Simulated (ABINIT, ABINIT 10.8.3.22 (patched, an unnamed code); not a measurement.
# BeTe (F-43m): G0W0 on several meshes in ABINIT

Aim: the GW shift of BeTe (F-43m) against the k mesh.

Main program and level: ABINIT 10.8.3.22 (patched build); LDA and many-body steps on it, plane waves.

The database entry behind the starting cell differs from later determinations by our own check (an axis about 1.5 % short against later determinations), so it need not match the best structure at ambient conditions.

**1. Starting point**

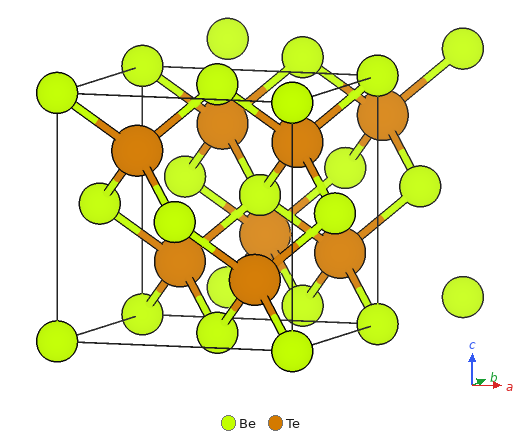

The cell as given, slightly off an axis (beryllium green, tellurium orange). 1×2×1 cells are drawn. This picture shows the conventional cell, with its axes. Bonds to atoms that aren't drawn are left out. Some periodic images of atoms are drawn too.

The cell and positions come from the Crystallography Open Database and are kept as given unless a step says otherwise. Spin-orbit coupling is left out unless a step names it.

**2. Empty states on the mesh, 4×4×4 mesh, 85 bands**

This step: ABINIT 10.8.3.22 (patched build); DFT, LDA, plane waves, norm-conserving pseudopotentials.

The sums over transitions need many empty states on a uniform mesh; this step solves for them.

Contents of run.abi:

```
acell 3*1.0 Angstrom
rprim 
  0.000000000000 2.770000000000 2.770000000000
  2.770000000000 0.000000000000 2.770000000000
  2.770000000000 2.770000000000 -0.000000000000
ntypat 2
znucl 4 52
natom 2
typat 1 2
xred 
  0.000000000000 0.000000000000 0.000000000000
  0.250000000000 0.250000000000 0.250000000000
pp_dirpath "pseudos"
pseudos "Be.upf, Te.upf"
ecut 38
ngkpt 4 4 4
nshiftk 1
shiftk 0 0 0
kptopt 1
chksymbreak 0
iscf -2
irdden 1
istwfk *1
nband 85
nbdbuf 6
tolwfr 1e-09
nstep 60
prtvol 0
indata_prefix "in"
outdata_prefix "out"
tmpdata_prefix "tmp"
```

On the command line:

```bash
> abinit run.abi > log
```

Numbers of over 12 decimals in the logs are rounded to 6 here.

What it wrote:

```text
.Version 10.8.3.22 of ABINIT. v10.8.2 released Aug 2026.

 Symmetries : space group F-4 3 m (#216); Bravais cF (face-center cubic)
[... echo of the input left out ...]
== DATASET  1 ==================================================================
-   mpi_nproc: 1, omp_nthreads: -1 (-1 if OMP is not activated)

--- !DatasetInfo
iteration_state: {dtset: 1, }
dimensions: {natom: 2, nkpt: 8, mband: 85, nsppol: 1, nspinor: 1, nspden: 1, mpw: 3250, }
cutoff_energies: {ecut:  38.0, pawecutdg:  -1.0, }
[...]
2.26744    2.58686    2.58686    2.58686    2.67384    2.67384    2.68820    2.68820
   2.68820    2.71728    2.82200    2.82200    2.82200    2.97222    3.00948    3.00948
   3.00948    3.05354    3.05354    3.06437    3.17384
 prteigrs : prtvol=0 or 1, do not print more k-points.

== END DATASET(S) ==============================================================
================================================================================

 -outvars: echo values of variables after computation  --------
            nband          85
             nkpt           8
          spgroup         216
 [... the other variables as echoed above ...]

 Calculation completed.
```

Run time: 50 s. Hardware: 1 MPI rank of Arm Neoverse V2, shared host; peak memory 0.09 GiB.

This step gave:

| Quantity | Value |
| --- | --- |
| gap | 1.775 eV |
| k of the valence top | 0, 0, 0 |
| k of the conduction bottom | 0.5, 0.5, 0 |
| least direct gap | 3.600 eV |
| k points computed | 8 |
| lowest point of the top converged band, above the valence top | 70.0731 eV |

On this mesh the gap is 1.775 eV.

The density comes from a self-consistent run that is not shown.

**3. Screening, 4×4×4 mesh, 38 bands, screening to 114.3 eV**

The RPA dielectric matrix is built and inverted for each q.

This step: RPA screening on LDA, plane waves, norm-conserving pseudopotentials.

Edit run.abi of step 2 so:

```diff
@@ -20,10 +20,11 @@
 chksymbreak 0
-iscf -2
-irdden 1
 istwfk *1
-nband 85
-nbdbuf 6
-tolwfr 1e-09
-nstep 60
-prtvol 0
+occopt 1
+irdwfk 1
+optdriver 3
+nband 38
+ecuteps 4.2
+inclvkb 2
+awtr 1
+symchi 1
 indata_prefix "in"
```

On the command line:

```bash
> abinit run.abi > log
```

What it wrote:

```text
.Version 10.8.3.22 of ABINIT. v10.8.2 released Aug 2026.

 Symmetries : space group F-4 3 m (#216); Bravais cF (face-center cubic)
[... echo of the input left out ...]
== DATASET  1 ==================================================================
-   mpi_nproc: 1, omp_nthreads: -1 (-1 if OMP is not activated)

--- !DatasetInfo
iteration_state: {dtset: 1, }
dimensions: {natom: 2, nkpt: 8, mband: 38, nsppol: 1, nspinor: 1, nspden: 1, mpw: 3250, }
cutoff_energies: {ecut:  38.0, pawecutdg:  -1.0, }
electrons: {nelect:   2.00000000E+01, charge:   0.00000000E+00, occopt:   1.00000000E+00, tsmear:   1.00000000E-02, }

 SCREENING: Calculation of the susceptibility and dielectric matrices

 Based on a program developped by R.W. Godby, V. Olevano, G. Onida, and L. Reining.
 Incorporated in ABINIT by V. Olevano, G.-M. Rignanese, and M. Torrent.
.Using double precision arithmetic ; gwpc =  8

[... cell and pseudopotentials left out ...]
--------------------------------------------------------------------------------

 ==== K-mesh for the wavefunctions ====
 Number of points in the irreducible wedge :     8
[... list of points left out ...]
 Together with 24 symmetry operations and time-reversal symmetry
 yields    64 points in the full Brillouin Zone.

 ==== Q-mesh for the screening function ====
 Number of points in the irreducible wedge :     8
[... list of points left out ...]
 Together with 24 symmetry operations and time-reversal symmetry
 yields    64 points in the full Brillouin Zone.

 setmesh: FFT mesh size selected  =    27x   27x   27
          total number of points  =        19683

 vcoul_init : cutoff-mode = AUXILIARY_FUNCTION
 q-points for optical limit:   1
     1)      0.000010    0.000020    0.000030

- screening: taking advantage of time-reversal symmetry
- Maximum band index for partially occupied states nbvw = 10
- Remaining bands to be divided among processors   nbcw = 28
- Number of bands treated by each node ~28

 Number of electrons calculated from density =   20.0000; Expected =   20.0000
 average of density, n =  0.069721
 r_s =    1.5072
 omega_plasma =   25.4705 [eV]

 calculating chi0 at frequencies [eV] :
  1    0.000000E+00    0.000000E+00
  2    0.000000E+00    2.547051E+01

--------------------------------------------------------------------------------
  q-point number  1        q = ( 0.000000, 0.000000, 0.000000) [r.l.u.]
--------------------------------------------------------------------------------
[... chi0 elements left out ...]
 For q-point:  0.000010 0.000020 0.000030
  dielectric constant =   9.2587
  dielectric constant without local fields =  10.5380

  Average fulfillment of the sum rule on Im[epsilon] for q-point    1 :     43.36  [%]
[... wings left out ...]
  q-point number  2        q = ( 0.250000, 0.000000, 0.000000) [r.l.u.]
--------------------------------------------------------------------------------
[... chi0 elements left out ...]
  Average fulfillment of the sum rule on Im[epsilon] for q-point    2 :     60.95  [%]

 [... 6 further q-points ...]
```

The job ended after 14 s (1 MPI rank; peak memory 0.19 GiB).

Numbers from this step:

```yaml
eps_infinity_with_local_fields_on_this_mesh_along_the_program_s_q_direction: 9.259
the_same_without_local_fields: 10.54
plasma_frequency: 25.47 eV
plane_waves_in_the_screening_matrix: 113
```

Local fields lower ε∞ by 12 %. On a Γ-centred mesh this coarse the value itself is usually too large, while a short band sum pulls it down.

**4. 4×4×4**

The self-energy is evaluated for the states that the input lists, and the levels follow from it, in one-shot runs by the linearised quasiparticle equation.

This step: G0W0 on LDA, plane waves, norm-conserving pseudopotentials.

Edit run.abi of step 3 so:

```diff
@@ -23,8 +23,17 @@
 irdwfk 1
-optdriver 3
+optdriver 4
 nband 38
+gwcalctyp 0
+ecutsigx 38
+symsigma 1
+nkptgw 2
+kptgw 
+  0.0000000000 0.0000000000 0.0000000000
+  0.5000000000 0.5000000000 0.0000000000
+bdgw 
+  8 13
+  9 12
 ecuteps 4.2
-inclvkb 2
-awtr 1
-symchi 1
+irdscr 1
+ppmodel 1
 indata_prefix "in"
```

On the command line:

```bash
> abinit run.abi > log
```

What it wrote:

```text
.Version 10.8.3.22 of ABINIT. v10.8.2 released Aug 2026.

 Symmetries : space group F-4 3 m (#216); Bravais cF (face-center cubic)
[... echo of the input left out ...]
== DATASET  1 ==================================================================
-   mpi_nproc: 1, omp_nthreads: -1 (-1 if OMP is not activated)

--- !DatasetInfo
iteration_state: {dtset: 1, }
dimensions: {natom: 2, nkpt: 8, mband: 38, nsppol: 1, nspinor: 1, nspden: 1, mpw: 3250, }
cutoff_energies: {ecut:  38.0, pawecutdg:  -1.0, }
electrons: {nelect:   2.00000000E+01, charge:   0.00000000E+00, occopt:   1.00000000E+00, tsmear:   1.00000000E-02, }

 SIGMA: Calculation of the GW corrections

 Based on a program developped by R.W. Godby, V. Olevano, G. Onida, and L. Reining.
 Incorporated in ABINIT by V. Olevano, G.-M. Rignanese, and M. Torrent.
.Using double precision arithmetic ; gwpc =  8

[... cell and pseudopotentials left out ...]
--------------------------------------------------------------------------------

 ==== K-mesh for the wavefunctions ====
 Number of points in the irreducible wedge :     8
[... list of points left out ...]
 Together with 24 symmetry operations and time-reversal symmetry
 yields    64 points in the full Brillouin Zone.

 ==== Q-mesh for screening function ====
 Number of points in the irreducible wedge :     8
[... list of points left out ...]
 Together with 24 symmetry operations and time-reversal symmetry
 yields    64 points in the full Brillouin Zone.

 vcoul_init : cutoff-mode = AUXILIARY_FUNCTION
 q-points for optical limit:   1
     1)      0.000010    0.000020    0.000030
 setmesh: FFT mesh size selected  =    45x   45x   45
          total number of points  =        91125

 Number of electrons calculated from density =   20.0000; Expected =   20.0000
 average of density, n =  0.069721
 r_s =    1.5072
 omega_plasma =   25.4705 [eV]

 === KS Band Gaps ===
  >>>> For spin  1
   Minimum direct gap =   3.6005 [eV], located at k-point      :   0.0000  0.0000  0.0000
   Fundamental gap    =   1.7748 [eV], Top of valence bands at :   0.0000  0.0000  0.0000
                                       Bottom of conduction at :   0.5000  0.5000  0.0000
 SIGMA fundamental parameters:
 PLASMON POLE MODEL  1
 number of plane-waves for SigmaX                 3143
 number of plane-waves for SigmaC and W            113
 number of plane-waves for wavefunctions          3143
 number of bands                                    38
 number of independent spin polarizations            1
 number of spinorial components                      1
 number of k-points in IBZ                           8
 number of q-points in IBZ                           8
 number of symmetry operations                      24
 number of k-points in BZ                           64
 number of q-points in BZ                           64
 number of frequencies for dSigma/dE                 9
 frequency step for dSigma/dE [eV]                0.25
 number of omega for Sigma on real axis              0
 max omega for Sigma on real axis  [eV]           0.00
 zcut for avoiding poles [eV]                     0.10

 EPSILON^-1 parameters (SCR file):
 dimension of the eps^-1 matrix on file            113
 dimension of the eps^-1 matrix used               113
 number of plane-waves for wavefunctions          3143
 number of bands                                    38
 number of q-points in IBZ                           8
 number of frequencies                               2
 number of real frequencies                          1
 number of imag frequencies                          1

 matrix elements of self-energy operator (all in [eV])

 Perturbative Calculation

--- !SelfEnergy_ee
iteration_state: {dtset: 1, }
kpoint     : [   0.000,    0.000,    0.000, ]
spin       : 1
KS_gap     :    3.600
QP_gap     :    5.169
Delta_QP_KS:    1.569
data: !SigmaeeData |
     Band     E0 <VxcDFT>   SigX SigC(E0)      Z dSigC/dE  Sig(E)    E-E0       E
        8   4.477 -12.924 -15.485   1.835   0.808  -0.238 -13.510  -0.586   3.891
        9   4.477 -12.924 -15.485   1.835   0.808  -0.238 -13.510  -0.586   3.891
       10   4.477 -12.924 -15.485   1.835   0.808  -0.238 -13.510  -0.586   3.891
       11   8.077 -10.658  -5.759  -3.679   0.805  -0.242  -9.676   0.983   9.060
       12   8.077 -10.658  -5.759  -3.679   0.805  -0.242  -9.676   0.983   9.060
       13   8.077 -10.658  -5.759  -3.679   0.805  -0.242  -9.676   0.983   9.060

--- !SelfEnergy_ee
iteration_state: {dtset: 1, }
kpoint     : [   0.500,    0.500,    0.000, ]
spin       : 1
KS_gap     :    4.592
QP_gap     :    5.953
Delta_QP_KS:    1.362
data: !SigmaeeData |
     Band     E0 <VxcDFT>   SigX SigC(E0)      Z dSigC/dE  Sig(E)    E-E0       E
        9   1.660 -11.681 -14.969   2.426   0.791  -0.265 -12.363  -0.682   0.979
       10   1.660 -11.681 -14.969   2.426   0.791  -0.265 -12.363  -0.682   0.979
       11   6.252  -9.265  -4.980  -3.454   0.818  -0.222  -8.585   0.680   6.932
       12   7.107  -9.984  -5.491  -3.497   0.812  -0.231  -9.175   0.809   7.916

== END DATASET(S) ==============================================================
================================================================================

 -outvars: echo values of variables after computation  --------
           etotal      0.0000000000E+00
            nband          38
             nkpt           8
          spgroup         216
 [... the other variables as echoed above ...]

 Calculation completed.
```

The job ended after 5.1 s (1 MPI rank; peak memory 0.24 GiB).

Numbers from this step:

```yaml
g0w0_gap_on_the_points_computed: 3.041 eV
starting_gap_on_the_mesh: 1.775 eV
k_of_the_valence_top: 0, 0, 0
k_of_the_conduction_bottom: 0.5, 0.5, 0
z_at_the_valence_top: 0.808
z_at_the_conduction_bottom: 0.818
least_direct_g0w0_gap_on_the_computed_points: 5.169 eV
```

The gap on the mesh goes from 1.77 eV to 3.04 eV, a correction of +1.27 eV.

**5. Empty states on the mesh, 6×6×6 mesh, 42 bands**

This step: DFT, LDA, plane waves, norm-conserving pseudopotentials.

Edit run.abi of step 4 so:

```diff
@@ -15,3 +15,3 @@
 ecut 38
-ngkpt 4 4 4
+ngkpt 6 6 6
 nshiftk 1
@@ -20,20 +20,10 @@
 chksymbreak 0
+iscf -2
+irdden 1
 istwfk *1
-occopt 1
-irdwfk 1
-optdriver 4
-nband 38
-gwcalctyp 0
-ecutsigx 38
-symsigma 1
-nkptgw 2
-kptgw 
-  0.0000000000 0.0000000000 0.0000000000
-  0.5000000000 0.5000000000 0.0000000000
-bdgw 
-  8 13
-  9 12
-ecuteps 4.2
-irdscr 1
-ppmodel 1
+nband 42
+nbdbuf 4
+tolwfr 1e-09
+nstep 60
+prtvol 0
 indata_prefix "in"
```

On the command line:

```bash
> abinit run.abi > log
```

What it wrote:

```text
.Version 10.8.3.22 of ABINIT. v10.8.2 released Aug 2026.

 Symmetries : space group F-4 3 m (#216); Bravais cF (face-center cubic)
[... echo of the input left out ...]
== DATASET  1 ==================================================================
-   mpi_nproc: 1, omp_nthreads: -1 (-1 if OMP is not activated)

--- !DatasetInfo
iteration_state: {dtset: 1, }
dimensions: {natom: 2, nkpt: 16, mband: 42, nsppol: 1, nspinor: 1, nspden: 1, mpw: 3250, }
cutoff_energies: {ecut:  38.0, pawecutdg:  -1.0, }
[...]
1.14236    1.14236    1.14236    1.22050    1.22050    1.22050    1.25161    1.25161
   1.50353    1.50353    1.50353    1.52875    1.61016    1.65725    1.65725    1.65725
   1.74794    1.74797
 prteigrs : prtvol=0 or 1, do not print more k-points.

== END DATASET(S) ==============================================================
================================================================================

 -outvars: echo values of variables after computation  --------
            nband          42
             nkpt          16
          spgroup         216
 [... the other variables as echoed above ...]

 Calculation completed.
```

The job ended after 35 s (1 MPI rank; peak memory 0.09 GiB).

Numbers from this step:

- gap: 1.775 eV
- k of the valence top: 0, 0, 0
- k of the conduction bottom: 0.5, 0.5, 0
- least direct gap: 3.600 eV
- k points computed: 16
- lowest point of the top converged band, above the valence top: 35.19 eV

On this mesh the gap is 1.775 eV.

**6. Screening, 6×6×6 mesh, 38 bands, screening to 114.3 eV**

This step: RPA screening on LDA, plane waves, norm-conserving pseudopotentials.

Edit run.abi of step 5 so:

```diff
@@ -20,10 +20,11 @@
 chksymbreak 0
-iscf -2
-irdden 1
 istwfk *1
-nband 42
-nbdbuf 4
-tolwfr 1e-09
-nstep 60
-prtvol 0
+occopt 1
+irdwfk 1
+optdriver 3
+nband 38
+ecuteps 4.2
+inclvkb 2
+awtr 1
+symchi 1
 indata_prefix "in"
```

On the command line:

```bash
> abinit run.abi > log
```

What it wrote:

```text
.Version 10.8.3.22 of ABINIT. v10.8.2 released Aug 2026.

 Symmetries : space group F-4 3 m (#216); Bravais cF (face-center cubic)
[... echo of the input left out ...]
== DATASET  1 ==================================================================
-   mpi_nproc: 1, omp_nthreads: -1 (-1 if OMP is not activated)

--- !DatasetInfo
iteration_state: {dtset: 1, }
dimensions: {natom: 2, nkpt: 16, mband: 38, nsppol: 1, nspinor: 1, nspden: 1, mpw: 3250, }
cutoff_energies: {ecut:  38.0, pawecutdg:  -1.0, }
electrons: {nelect:   2.00000000E+01, charge:   0.00000000E+00, occopt:   1.00000000E+00, tsmear:   1.00000000E-02, }

 SCREENING: Calculation of the susceptibility and dielectric matrices

 Based on a program developped by R.W. Godby, V. Olevano, G. Onida, and L. Reining.
 Incorporated in ABINIT by V. Olevano, G.-M. Rignanese, and M. Torrent.
.Using double precision arithmetic ; gwpc =  8

[... cell and pseudopotentials left out ...]
--------------------------------------------------------------------------------

 ==== K-mesh for the wavefunctions ====
 Number of points in the irreducible wedge :    16
[... list of points left out ...]
 Together with 24 symmetry operations and time-reversal symmetry
 yields   216 points in the full Brillouin Zone.

 ==== Q-mesh for the screening function ====
 Number of points in the irreducible wedge :    16
[... list of points left out ...]
 Together with 24 symmetry operations and time-reversal symmetry
 yields   216 points in the full Brillouin Zone.

 setmesh: FFT mesh size selected  =    27x   27x   27
          total number of points  =        19683

 vcoul_init : cutoff-mode = AUXILIARY_FUNCTION
 q-points for optical limit:   1
     1)      0.000010    0.000020    0.000030

- screening: taking advantage of time-reversal symmetry
- Maximum band index for partially occupied states nbvw = 10
- Remaining bands to be divided among processors   nbcw = 28
- Number of bands treated by each node ~28

 Number of electrons calculated from density =   20.0000; Expected =   20.0000
 average of density, n =  0.069721
 r_s =    1.5072
 omega_plasma =   25.4705 [eV]

 calculating chi0 at frequencies [eV] :
  1    0.000000E+00    0.000000E+00
  2    0.000000E+00    2.547051E+01

--------------------------------------------------------------------------------
  q-point number  1        q = ( 0.000000, 0.000000, 0.000000) [r.l.u.]
--------------------------------------------------------------------------------
[... chi0 elements left out ...]
 For q-point:  0.000010 0.000020 0.000030
  dielectric constant =   7.5231
  dielectric constant without local fields =   8.6107

  Average fulfillment of the sum rule on Im[epsilon] for q-point    1 :     43.37  [%]
[... wings left out ...]
  q-point number  2        q = ( 0.166667, 0.000000, 0.000000) [r.l.u.]
--------------------------------------------------------------------------------
[... chi0 elements left out ...]
  Average fulfillment of the sum rule on Im[epsilon] for q-point    2 :     65.03  [%]

 [... 14 further q-points ...]
```

Elapsed: 87 s, on 1 MPI rank; peak memory 0.33 GiB.

This step gave:

```yaml
eps_infinity_with_local_fields_on_this_mesh_along_the_program_s_q_direction: 7.523
the_same_without_local_fields: 8.611
plasma_frequency: 25.47 eV
plane_waves_in_the_screening_matrix: 113
```

(Part 1 of 2 ends here.)

[Paths, hosts, dates, memory and timing lines, banners, echoed tables and standing remarks are left out of the program output.]

[Logs are printed without paths, hosts, clocks, repeated set-up lines and the standing remarks that a program may print on its own settings, such as how far it seeks lower states.]

[Runs of the session that timed out or met a known fault of the program may be left out.]

[Hosts, paths, dates, database ids (printed as entryN), source tags and the programs' standing remarks are cut or masked in the printed files.]

[G0W0 gaps are taken among the corrected bands and points alone; a level outside them can change the order at an edge.]

[Where the unnamed code stands beside ABINIT at settings called matched, ABINIT's density can come from a denser mesh and the files from another edition; pairs whose starting gaps differed by over 0.03 eV were left out, so agreement reads better than it is.]
